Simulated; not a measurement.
C18H28N (charge +1): single-point calculation

C18H28N (C19H28 other rod), charge +1, computed with RKS HSE06/aug-cc-pVDZ.

Some settings of this run were made unusual or wrong on purpose. The geometry was changed on purpose from one at this level: PBE-D4/def2-SVP.

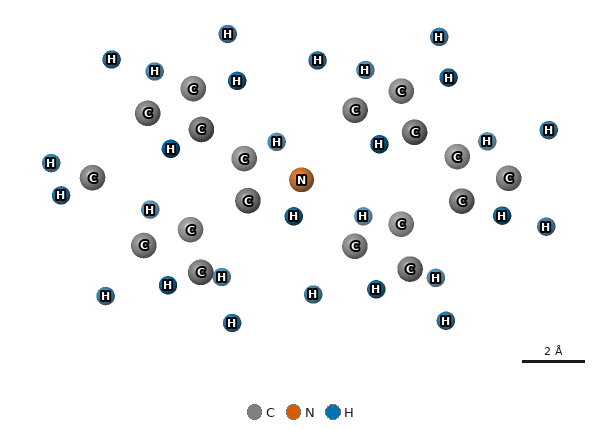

Fig. 1: The structure (ball-and-stick view, seen on its broad side).

The input:
```yaml
crystal:
  periodic: [false, false, false]
  atoms:
    - {symbol: C, position_ang: [-1.670675, -1.624664, -1.810933]}
    - {symbol: C, position_ang: [-1.630312, -1.605884, 5.108829]}
    - {symbol: C, position_ang: [-1.632034, 1.660552, -5.277131]}
    - {symbol: C, position_ang: [-1.668594, 1.618189, 1.704609]}
    - {symbol: C, position_ang: [1.616904, -1.682571, -5.106528]}
    - {symbol: C, position_ang: [1.620829, -1.660120, 1.901513]}
    - {symbol: C, position_ang: [1.682392, 1.640283, -1.718686]}
    - {symbol: C, position_ang: [1.677649, 1.540399, 5.079909]}
    - {symbol: C, position_ang: [-3.256982, 0.019828, -3.485797]}
    - {symbol: C, position_ang: [0.023328, -3.354923, -3.453720]}
    - {symbol: C, position_ang: [0.073219, -0.035162, -6.796716]}
    - {symbol: C, position_ang: [-3.424111, -0.083114, 3.412464]}
    - {symbol: C, position_ang: [-0.058297, -3.424244, 3.406516]}
    - {symbol: N, position_ang: [-0.005227, -0.041955, -0.013848]}
    - {symbol: C, position_ang: [-0.087260, 0.093495, 6.828483]}
    - {symbol: C, position_ang: [-0.122185, 3.290396, -3.405367]}
    - {symbol: C, position_ang: [-0.040902, 3.348325, 3.415554]}
    - {symbol: C, position_ang: [3.377796, -0.064175, -3.503316]}
    - {symbol: C, position_ang: [3.301413, 0.089923, 3.471000]}
    - {symbol: H, position_ang: [-2.771640, -2.823162, -0.475036]}
    - {symbol: H, position_ang: [-2.897036, -2.806583, 6.321381]}
    - {symbol: H, position_ang: [-2.813025, 2.837807, -6.378029]}
    - {symbol: H, position_ang: [-2.837344, 2.843045, 0.526305]}
    - {symbol: H, position_ang: [2.839142, -2.861761, -6.311139]}
    - {symbol: H, position_ang: [2.822494, -2.867614, 0.518086]}
    - {symbol: H, position_ang: [2.833783, 2.878169, -0.459750]}
    - {symbol: H, position_ang: [2.912968, 2.880382, 6.294523]}
    - {symbol: H, position_ang: [-4.523208, -1.299421, -4.656819]}
    - {symbol: H, position_ang: [-4.599100, 1.014443, -2.364343]}
    - {symbol: H, position_ang: [-1.316212, -4.560137, -4.669985]}
    - {symbol: H, position_ang: [1.109694, -4.668632, -2.233483]}
    - {symbol: H, position_ang: [-1.131440, -1.190711, -8.065271]}
    - {symbol: H, position_ang: [1.160118, 1.171405, -8.085165]}
    - {symbol: H, position_ang: [-4.586553, -1.223824, 2.353151]}
    - {symbol: H, position_ang: [-4.460903, 1.202528, 4.622040]}
    - {symbol: H, position_ang: [-1.190239, -4.700857, 2.347834]}
    - {symbol: H, position_ang: [1.136919, -4.524929, 4.590196]}
    - {symbol: H, position_ang: [-1.171605, 1.199917, 8.076116]}
    - {symbol: H, position_ang: [1.182818, -1.226715, 7.984450]}
    - {symbol: H, position_ang: [-1.100930, 4.582824, -2.335239]}
    - {symbol: H, position_ang: [1.302996, 4.540612, -4.600960]}
    - {symbol: H, position_ang: [-1.202751, 4.592938, 4.565916]}
    - {symbol: H, position_ang: [1.143281, 4.743386, 2.313732]}
    - {symbol: H, position_ang: [4.582096, -1.133932, -2.239362]}
    - {symbol: H, position_ang: [4.525324, 1.351473, -4.595334]}
    - {symbol: H, position_ang: [4.513461, -1.256933, 4.597909]}
    - {symbol: H, position_ang: [4.638147, 1.182452, 2.345991]}
basis:
  gaussian: {orbitals: aug-cc-pVDZ, fitting: {mean_field: def2-universal-jkfit}, final_grid: {core_spheres: 20, valence_spheres: 16, degree: 47}}
total_charge: 1
hamiltonian: {xc: {name: HSE06}}
scf: {lower_state_search: off}
```

Command:
```bash
dft run in.yaml --threads 2 --pin off --events-out ev --progress --plain --max-ram 32768MiB --backend cuda --devices 0, --max-vram 18GiB
```

Output:
```
Functional definition: HSE06
  name "HSE06"
  cite "Heyd, Scuseria & Ernzerhof, J. Chem. Phys. 118, 8207 (2003) doi:10.1063/1.1564060"
  cite "Krukau, Vydrov, Izmaylov & Scuseria, J. Chem. Phys. 125, 224106 (2006) doi:10.1063/1.2404663"
  cite "Heyd & Scuseria, J. Chem. Phys. 120, 7274 (2004) doi:10.1063/1.1668634"
  cite "Ernzerhof & Perdew, J. Chem. Phys. 109, 3313 (1998) doi:10.1063/1.476928"
  cite "Perdew, Burke & Ernzerhof, Phys. Rev. Lett. 77, 3865 (1996) doi:10.1103/PhysRevLett.77.3865"
  parent pbe
  parameter a = 0.25
  parameter omega = 0.11/bohr
  # The whole range is PBE's own exchange, as in plane waves. The composition of these papers is wPBEh.
  exchange = pbe_x - a*pbe_x_sr(omega) + a*exact_x_sr(omega)
  correlation = pbe_c
these checks for a lower state are left out or cut short: stability, starts, cluster_reference, orbital_swaps, neighbouring_geometries, increment
1931 factors; integrals over basis functions are off by at most 5.7e-1 eV
1931 factors; integrals over basis functions are off by at most 8.0e-7 eV
mean field evaluation 1: about -20321.5792 eV, gradient 1.3e2 eV
mean field evaluation 2: about -19504.6197 eV, gradient 2.9e2 eV
mean field evaluation 4: about -20164.8895 eV, gradient 1.9e2 eV
mean field evaluation 8: about -20379.9772 eV, gradient 8.1e0 eV
mean field evaluation 16: about -20381.5080 eV, gradient 1.3e0 eV
mean field evaluation 32: about -20381.7520 eV, gradient 3.3e-6 eV
mean field -20381.75199467 eV, -749.0155705565 hartree, gradient 9.0e-6 eV, S^2 0.000000; 0 other end points of the search recorded, 0 dependent functions left out
reference -20381.75228231 eV, -749.0155811272 hartree; 71, 71 occupied and 618, 618 virtual orbitals, 1931 factors
Total energy: -20381.75228231 eV, -749.0155811272 hartree
Checks for a lower state left out: stability, starts, cluster_reference, orbital_swaps, neighbouring_geometries, increment
```

Outcome:

| quantity | value |
| --- | --- |
| outcome | converged |
| total energy | −20381.7523 eV |
| hardware | 2 CPU threads and a GPU, shared host |
| wall time | 9 s (CPU time 12 s) |
| peak memory | 1.1 GiB |

Diagnosis:

This input holds a deliberate fault: the coordinates are scaled as if typed in the wrong unit. The program still converged; that alone doesn't make its numbers results for the intended system.

Hardware: one NVIDIA H100 GPU, with 2 threads of AMD EPYC 7R13. The machine and GPU were shared with other jobs. The program was a development build.
